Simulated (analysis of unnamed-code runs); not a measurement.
# Polaron hop: electron on Ti in Sr₃Ti₂O₇

In Sr₃Ti₂O₇ (I4/mmm) one electron was added, which traps itself on a Ti atom with the lattice distorted round it. The picture follows the energy (PBEsol+U, 72 atoms) while all atoms move in a straight line from the structure with the electron on one atom to that with it on another, 3.9 Å away, keeping the lowest state found at each point.

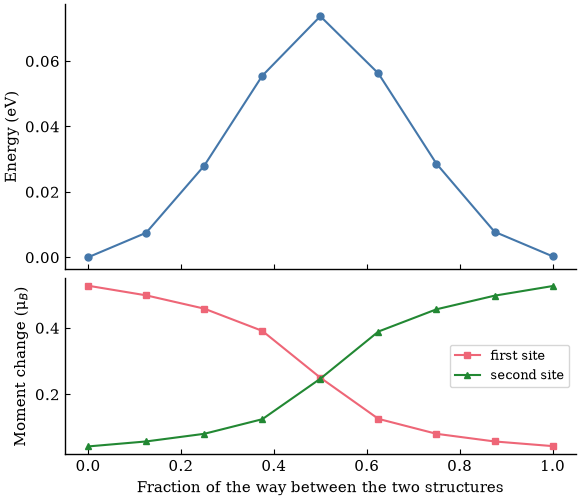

The energy rises to 0.07 eV halfway, and both ends are alike. At the start the electron sits on the first Ti atom, whose moment differs from that in the host by 0.53 μB; at the end it sits on the second. At the top both atoms share it (0.25 and 0.25 μB). The straight line between the structures isn't the lowest path, and only a few of its points were run, so this is a rough figure for the barrier. Both the trapping and the barrier depend on the U that was chosen. Whether Sr₃Ti₂O₇ takes this structure at room conditions isn't tested here.

Unless a measurement is named, the values are calculated.

Measured cost of this study's runs, whether or not they are used above (Sr3Ti2O7, 72 atoms, k-mesh 1×1×1, cutoff 420 eV), all on 1 × NVIDIA GB200 (shared by up to 2 runs) with 32 threads of Arm Neoverse V2, shared host:

| run | level | charge | runs | wall time |
| --- | --- | --- | --- | --- |
| relaxation of atoms | PBEsol+U | 0 | 1 | 11 s |
| relaxation of atoms | PBEsol+U, spin-polarised | -1 | 2 | 31 to 32 s each |
| SCF, from a saved state | PBEsol+U, spin-polarised | -1 | 10 | 2.6 to 3.1 s each |
| SCF | PBEsol+U, spin-polarised | -1 | 1 | 3.2 s |

Each time is that of one step. Some steps read the files of earlier runs, which need not all be listed here.
